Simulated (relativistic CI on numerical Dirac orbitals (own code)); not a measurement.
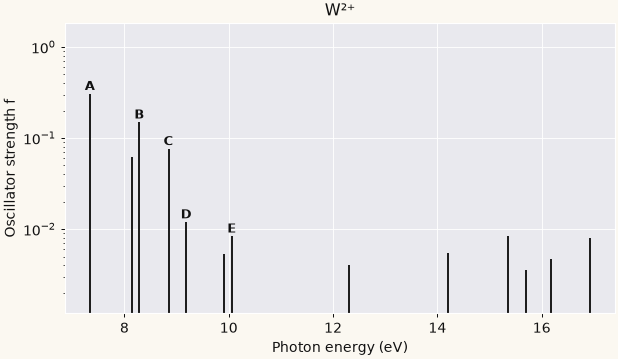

The plot shows absorption lines from the lowest level (oscillator strengths f) for W²⁺ (tungsten, Z = 74). Method of calculation: relativistic configuration interaction, KLI exchange-only orbitals, Breit term, model QED, valence Slater integrals scaled by 0.75, configurations shifted onto measured levels.

Levels without a good LS label are named by their open jj subshells in square brackets.

> Give upper and lower level, position and strength of each lettered line.

A: 5d³ 6p J = 1 (odd, mixed, level 76) ← 5d⁴ ⁵D₀, 7.337 eV, f = 0.31; B: 5d³ 6p [(5d₃/₂)³ 6p₃/₂] J = 1 ← 5d⁴ ⁵D₀, 8.287 eV, f = 0.15; C: 5d³ 6p J = 1 (odd, mixed, level 102) ← 5d⁴ ⁵D₀, 8.847 eV, f = 0.076; D: 5d³ 6p [5d₃/₂ (5d₅/₂)² 6p₁/₂] J = 1 ← 5d⁴ ⁵D₀, 9.186 eV, f = 0.012; E: 5d³ 6p J = 1 (odd, mixed, level 135) ← 5d⁴ ⁵D₀, 10.06 eV, f = 0.0083. The strongest, A, lies in the vacuum ultraviolet region.

Note: shifts are fitted to measured levels, configurations with none paired borrow a shift and can be misplaced by tens of thousands of cm⁻¹; rates and lifetimes follow the computed energies and can be off by orders of magnitude; one shift a configuration: terms inside it, and wavelengths, can be off by thousands of cm⁻¹; only a limited list of configurations is included, so lower levels can be missing; only lines among the lowest 400 of 3976 levels are drawn, so those from 5d³ 7p and 5d³ 6d are incomplete.

Timing: the run behind this took 12 s of wall time on one thread of Arm Neoverse V1. The host was shared with other jobs.
